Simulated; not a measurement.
**C₂H₈MoN₂O: one molecule under many settings**

Aim: run C₂H₈MoN₂O under a spread of inputs, and see what each costs and gives.

Program: an electronic-structure code, Gaussian basis. Level of theory: the settings change from run to run. These are calculated values, not measurements.

**1. The geometry**

The geometry comes from an earlier relaxation with PBE0-D4 in a triple-zeta def2 set; it is a stationary point, not always the lowest conformer. Mo takes a core potential in def2 sets; no spin-orbit term is included.

14 atoms, charge 0, spin multiplicity 1.

Atoms are counted from 1 here; the program's logs count them from 0.

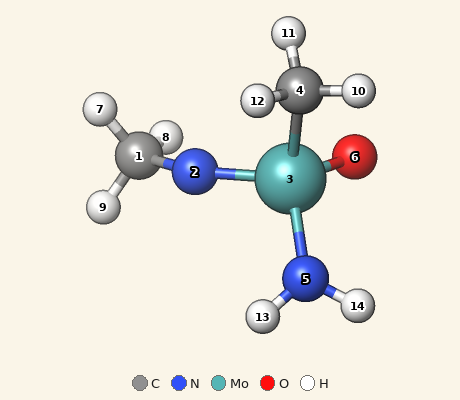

The structure; carbon grey, nitrogen blue, molybdenum teal, oxygen red, hydrogen white; atoms are numbered from 1 in the order of the file.

**2. PBE-QIDH/cc-pVTZ-DK**

Contents of in.yaml:

```yaml
crystal:
  periodic: [false, false, false]
  atoms:
    - {symbol: C, position_ang: [-0.831652, -1.920177, 1.325874]}
    - {symbol: N, position_ang: [-0.545883, -0.835446, 0.454824]}
    - {symbol: Mo, position_ang: [0.134299, 0.724163, 0.142695]}
    - {symbol: C, position_ang: [1.700133, 0.327343, -1.228555]}
    - {symbol: N, position_ang: [-1.197197, 1.828377, -0.729524]}
    - {symbol: O, position_ang: [0.837924, 1.405107, 1.515695]}
    - {symbol: H, position_ang: [-0.389397, -2.840774, 0.930017]}
    - {symbol: H, position_ang: [-0.440481, -1.752491, 2.335644]}
    - {symbol: H, position_ang: [-1.913854, -2.076821, 1.391698]}
    - {symbol: H, position_ang: [2.187190, 1.267707, -1.502914]}
    - {symbol: H, position_ang: [2.441926, -0.336145, -0.778461]}
    - {symbol: H, position_ang: [1.298412, -0.149466, -2.125352]}
    - {symbol: H, position_ang: [-2.083984, 1.495792, -1.076794]}
    - {symbol: H, position_ang: [-1.210536, 2.833629, -0.625946]}
basis:
  gaussian: {orbitals: cc-pVTZ-DK}
hamiltonian: {xc: {name: PBE-QIDH}}
output: {forces: true}
```

Command:

```
> dft run in.yaml --threads 4 --pin off --events-out ev --progress --plain --max-ram 11315MiB
```

The log of the run (excerpt; [...] marks lines left out):

```text
Functional definition: PBE-QIDH
  name "PBE-QIDH"
  cite "Brémond, Sancho-García, Pérez-Jiménez & Adamo, J. Chem. Phys. 141, 031101 (2014) doi:10.1063/1.4890314"
  cite "Perdew, Burke & Ernzerhof, Phys. Rev. Lett. 77, 3865 (1996) doi:10.1103/PhysRevLett.77.3865"
[...]
2059 factors; integrals over basis functions are off by at most 1.2e-3 eV
[...]
mean field -117356.94656609 eV, -4312.7882389085 hartree, gradient 8.8e-7 eV, S^2 0.000000; 0 other end points of the search recorded, 0 dependent functions left out
19 core orbitals not correlated: weight in the atoms' cores, before any rotation towards them, 1.000 or more for the frozen orbitals, at most 0.000 for the correlated occupied ones
reference -117356.94658791 eV, -4312.7882397103 hartree; 23, 23 occupied and 297, 297 virtual orbitals, 2059 factors
second order -51.33919079 eV of doubles, -0.00000000 eV of singles
[...]
Total energy: -117374.05965151 eV, -4313.4171331978 hartree
Relativity: scalar
Atom 0 at    -0.831652    -1.920177     1.325874 Å, force    -0.106641    -0.313816     0.180887 eV/Å
Atom 1 at    -0.545883    -0.835446     0.454824 Å, force    -0.074916    -0.224450     0.097969 eV/Å
Atom 2 at     0.134299     0.724163     0.142695 Å, force    -0.017075     0.241655    -0.417460 eV/Å
Atom 3 at     1.700133     0.327343    -1.228555 Å, force     0.167907    -0.057891    -0.097045 eV/Å
Atom 4 at    -1.197197     1.828377    -0.729524 Å, force    -0.182333     0.108196    -0.027461 eV/Å
Atom 5 at     0.837924     1.405107     1.515695 Å, force     0.118900     0.066039     0.296035 eV/Å
Atom 6 at    -0.389397    -2.840774     0.930017 Å, force    -0.069122     0.191771     0.063236 eV/Å
Atom 7 at    -0.440481    -1.752491     2.335644 Å, force    -0.059175     0.006074    -0.204571 eV/Å
Atom 8 at    -1.913854    -2.076821     1.391698 Å, force     0.206431     0.053888    -0.020067 eV/Å
Atom 9 at     2.187190     1.267707    -1.502914 Å, force    -0.075313    -0.146232     0.040249 eV/Å
Atom 10 at     2.441926    -0.336145    -0.778461 Å, force    -0.097365     0.096938    -0.079152 eV/Å
Atom 11 at     1.298412    -0.149466    -2.125352 Å, force     0.056986     0.073934     0.134627 eV/Å
Atom 12 at    -2.083984     1.495792    -1.076794 Å, force     0.142972     0.076009     0.062908 eV/Å
Atom 13 at    -1.210536     2.833629    -0.625946 Å, force    -0.011258    -0.172116    -0.030154 eV/Å
Dipole moment:    -0.453131    -0.146401    -0.211988 e Å
```

Run time: 45 s. Hardware: 4 threads of Arm Neoverse V2, shared host; peak memory 1.6 GiB.

Largest force 0.483 eV/Å, dipole 2.50 D.

**3. HSE06/cc-pVTZ-DK**

Set apart from the defaults: charge -1, multiplicity 2, a point charge of 1.00 e beside it, relativity set to scalar.

in.yaml, as its differences from that of step 2:

```diff
@@ -18,4 +18,5 @@
 basis:
-  gaussian: {orbitals: cc-pVTZ-DK}
-hamiltonian: {xc: {name: PBE-QIDH}}
-output: {forces: true}
+  gaussian: {orbitals: cc-pVTZ-DK, point_charges: [{charge: 1.00, position_ang: [6.517, 0.068, 0.261]}]}
+total_charge: -1
+magnetization: {spin_polarized: true, initial_magnetization: 1}
+hamiltonian: {xc: {name: HSE06}, pseudopotentials: {relativity: scalar}}
```

The command is unchanged.

The log of the run (excerpt; [...] marks lines left out):

```text
Functional definition: HSE06
  name "HSE06"
  cite "Heyd, Scuseria & Ernzerhof, J. Chem. Phys. 118, 8207 (2003) doi:10.1063/1.1564060"
  cite "Krukau, Vydrov, Izmaylov & Scuseria, J. Chem. Phys. 125, 224106 (2006) doi:10.1063/1.2404663"
  cite "Heyd & Scuseria, J. Chem. Phys. 120, 7274 (2004) doi:10.1063/1.1668634"
  cite "Ernzerhof & Perdew, J. Chem. Phys. 109, 3313 (1998) doi:10.1063/1.476928"
  cite "Perdew, Burke & Ernzerhof, Phys. Rev. Lett. 77, 3865 (1996) doi:10.1103/PhysRevLett.77.3865"
  parent pbe
[...]
  # The whole range is PBE's own exchange, as in plane waves. The composition of these papers is wPBEh.
[...]
2065 factors; their error is unknown
142 factors; integrals over basis functions are off by at most 5.2e-7 eV
[...]
mean field -117388.74826823 eV, -4313.9569299060 hartree, gradient 1.6e-5 eV, S^2 0.756247; 8 other end points of the search recorded, 0 dependent functions left out
reference -117388.74835084 eV, -4313.9569329417 hartree; 43, 42 occupied and 296, 297 virtual orbitals, 2065 factors
Total energy: -117388.74835084 eV, -4313.9569329417 hartree
Relativity: scalar
```

Run time: 71 s. Hardware: 4 threads of Arm Neoverse V2, shared host; peak memory 2.3 GiB.

⟨S²⟩ 0.756.

**4. RPBE/x2c-TZVPPall**

Options: high accuracy.

in.yaml, as its differences from that of step 3:

```diff
@@ -18,5 +18,5 @@
 basis:
-  gaussian: {orbitals: cc-pVTZ-DK, point_charges: [{charge: 1.00, position_ang: [6.517, 0.068, 0.261]}]}
-total_charge: -1
-magnetization: {spin_polarized: true, initial_magnetization: 1}
-hamiltonian: {xc: {name: HSE06}, pseudopotentials: {relativity: scalar}}
+  gaussian: {orbitals: x2c-TZVPPall}
+hamiltonian: {xc: {name: RPBE}}
+accuracy: high
+output: {forces: true}
```

Launched as before.

The log of the run (excerpt; [...] marks lines left out):

```text
Functional definition: RPBE
  name "RPBE"
  cite "Hammer, Hansen & Nørskov, Phys. Rev. B 59, 7413 (1999) doi:10.1103/PhysRevB.59.7413"
  cite "Perdew, Burke & Ernzerhof, Phys. Rev. Lett. 77, 3865 (1996) doi:10.1103/PhysRevLett.77.3865"
[...]
6156 factors; integrals over basis functions are off by at most 2.3e-8 eV
[...]
mean field -117404.67910470 eV, -4314.5423773481 hartree, gradient 2.9e-8 eV, S^2 0.000000; 0 other end points of the search recorded, 0 dependent functions left out
[...]
reference -117404.67911161 eV, -4314.5423776019 hartree; 42, 42 occupied and 304, 304 virtual orbitals, 6156 factors
Total energy: -117404.67911161 eV, -4314.5423776019 hartree
Relativity: scalar
Atom 0 at    -0.831652    -1.920177     1.325874 Å, force    -0.054613    -0.178729     0.145239 eV/Å
Atom 1 at    -0.545883    -0.835446     0.454824 Å, force    -0.412096    -0.734948    -0.120089 eV/Å
[...]
Atom 4 at    -1.197197     1.828377    -0.729524 Å, force    -0.166924     0.160972    -0.268165 eV/Å
Atom 5 at     0.837924     1.405107     1.515695 Å, force     0.608586     0.606653     1.235132 eV/Å
Atom 6 at    -0.389397    -2.840774     0.930017 Å, force     0.098691    -0.255474    -0.072605 eV/Å
Atom 7 at    -0.440481    -1.752491     2.335644 Å, force     0.087107     0.006017     0.277321 eV/Å
Atom 8 at    -1.913854    -2.076821     1.391698 Å, force    -0.273445    -0.071939     0.040293 eV/Å
Atom 9 at     2.187190     1.267707    -1.502914 Å, force     0.127123     0.207127    -0.079412 eV/Å
Atom 10 at     2.441926    -0.336145    -0.778461 Å, force     0.186678    -0.156295     0.086791 eV/Å
Atom 11 at     1.298412    -0.149466    -2.125352 Å, force    -0.065364    -0.109230    -0.219802 eV/Å
Atom 12 at    -2.083984     1.495792    -1.076794 Å, force    -0.357499    -0.077748    -0.128496 eV/Å
Atom 13 at    -1.210536     2.833629    -0.625946 Å, force    -0.048356     0.378854     0.023682 eV/Å
Dipole moment:    -0.439353    -0.107516    -0.260345 e Å
```

It took 38 s on 4 threads of Arm Neoverse V2, shared host; peak memory 3.8 GiB.

Largest force 1.505 eV/Å, dipole 2.51 D.

**5. HSE06/x2c-TZVPPall**

Options: a point charge of 1.00 e beside it, D4 dispersion.

in.yaml, as its differences from that of step 4:

```diff
@@ -18,5 +18,3 @@
 basis:
-  gaussian: {orbitals: x2c-TZVPPall}
-hamiltonian: {xc: {name: RPBE}}
-accuracy: high
-output: {forces: true}
+  gaussian: {orbitals: x2c-TZVPPall, point_charges: [{charge: 1.00, position_ang: [5.509, 0.018, -0.114]}]}
+hamiltonian: {xc: {name: HSE06}, dispersion: d4}
```

Launched as before.

The log of the run (excerpt; [...] marks lines left out):

```text
Functional definition: HSE06
  name "HSE06"
  cite "Heyd, Scuseria & Ernzerhof, J. Chem. Phys. 118, 8207 (2003) doi:10.1063/1.1564060"
  cite "Krukau, Vydrov, Izmaylov & Scuseria, J. Chem. Phys. 125, 224106 (2006) doi:10.1063/1.2404663"
  cite "Heyd & Scuseria, J. Chem. Phys. 120, 7274 (2004) doi:10.1063/1.1668634"
  cite "Ernzerhof & Perdew, J. Chem. Phys. 109, 3313 (1998) doi:10.1063/1.476928"
  cite "Perdew, Burke & Ernzerhof, Phys. Rev. Lett. 77, 3865 (1996) doi:10.1103/PhysRevLett.77.3865"
  parent pbe
[...]
  # The whole range is PBE's own exchange, as in plane waves. The composition of these papers is wPBEh.
[...]
1902 factors; their error is unknown
139 factors; integrals over basis functions are off by at most 4.9e-7 eV
[...]
mean field -117389.36234467 eV, -4313.9794967991 hartree, gradient 6.5e-5 eV, S^2 0.000000; 0 other end points of the search recorded, 0 dependent functions left out
reference -117389.36241446 eV, -4313.9794993638 hartree; 42, 42 occupied and 304, 304 virtual orbitals, 1902 factors
Total energy: -117389.63663597 eV, -4313.9895768183 hartree
Relativity: scalar
```

Wall time 8 s (4 threads of Arm Neoverse V2, shared host); peak memory 1.1 GiB.

**6. SVWN5/STO-3G**

Options: coordinates scaled by 0.96.

Contents of in.yaml:

```yaml
crystal:
  periodic: [false, false, false]
  atoms:
    - {symbol: C, position_ang: [-0.798385, -1.843370, 1.272839]}
    - {symbol: N, position_ang: [-0.524048, -0.802028, 0.436631]}
    - {symbol: Mo, position_ang: [0.128927, 0.695197, 0.136987]}
    - {symbol: C, position_ang: [1.632128, 0.314249, -1.179413]}
    - {symbol: N, position_ang: [-1.149309, 1.755242, -0.700343]}
    - {symbol: O, position_ang: [0.804407, 1.348902, 1.455067]}
    - {symbol: H, position_ang: [-0.373822, -2.727143, 0.892817]}
    - {symbol: H, position_ang: [-0.422861, -1.682392, 2.242218]}
    - {symbol: H, position_ang: [-1.837299, -1.993748, 1.336030]}
    - {symbol: H, position_ang: [2.099702, 1.216999, -1.442797]}
    - {symbol: H, position_ang: [2.344249, -0.322699, -0.747322]}
    - {symbol: H, position_ang: [1.246475, -0.143487, -2.040338]}
    - {symbol: H, position_ang: [-2.000625, 1.435961, -1.033722]}
    - {symbol: H, position_ang: [-1.162114, 2.720284, -0.600908]}
basis:
  gaussian: {orbitals: STO-3G}
hamiltonian: {xc: {name: SVWN5}}
output: {forces: true}
```

Launched as before.

The log of the run (excerpt; [...] marks lines left out):

```text
Functional definition: SVWN5
  name "SVWN5"
  cite "Dirac, Proc. Camb. Phil. Soc. 26, 376 (1930) doi:10.1017/S0305004100016108"
  cite "Slater, Phys. Rev. 81, 385 (1951) doi:10.1103/PhysRev.81.385"
  cite "Vosko, Wilk & Nusair, Can. J. Phys. 58, 1200 (1980) doi:10.1139/p80-159"
[...]
799 factors; integrals over basis functions are off by at most 3.4e-4 eV
[...]
mean field -114110.12608567 eV, -4193.4697870268 hartree, gradient 1.4e-5 eV, S^2 0.000000; 0 other end points of the search recorded, 0 dependent functions left out
[...]
reference -114110.12611466 eV, -4193.4697880921 hartree; 42, 42 occupied and 18, 18 virtual orbitals, 799 factors
Total energy: -114110.12611466 eV, -4193.4697880921 hartree
Atom 0 at    -0.798385    -1.843370     1.272839 Å, force    -0.444482    -1.507508     1.123071 eV/Å
[...]
Atom 4 at    -1.149309     1.755242    -0.700343 Å, force     3.232855    -2.106020     0.872622 eV/Å
Atom 5 at     0.804407     1.348902     1.455067 Å, force     1.387998     1.401345     3.198072 eV/Å
Atom 6 at    -0.373822    -2.727143     0.892817 Å, force     1.012476    -2.365852    -0.753648 eV/Å
Atom 7 at    -0.422861    -1.682392     2.242218 Å, force     0.848235     0.151219     2.545219 eV/Å
Atom 8 at    -1.837299    -1.993748     1.336030 Å, force    -2.602872    -0.561152     0.343119 eV/Å
Atom 9 at     2.099702     1.216999    -1.442797 Å, force     1.065270     1.853360    -0.651456 eV/Å
Atom 10 at     2.344249    -0.322699    -0.747322 Å, force     1.592152    -1.376666     0.848288 eV/Å
Atom 11 at     1.246475    -0.143487    -2.040338 Å, force    -0.759310    -0.968642    -1.870787 eV/Å
Atom 12 at    -2.000625     1.435961    -1.033722 Å, force    -3.966446    -1.460797    -1.681791 eV/Å
Atom 13 at    -1.162114     2.720284    -0.600908 Å, force    -0.155139     4.495478     0.387056 eV/Å
Dipole moment:    -0.386519     0.109316    -0.025258 e Å
```

It took 0.95 s on 4 threads of Arm Neoverse V2, shared host; peak memory 0.62 GiB.

Largest force 4.549 eV/Å, dipole 1.93 D.

(Part 1 of 2 ends here.)
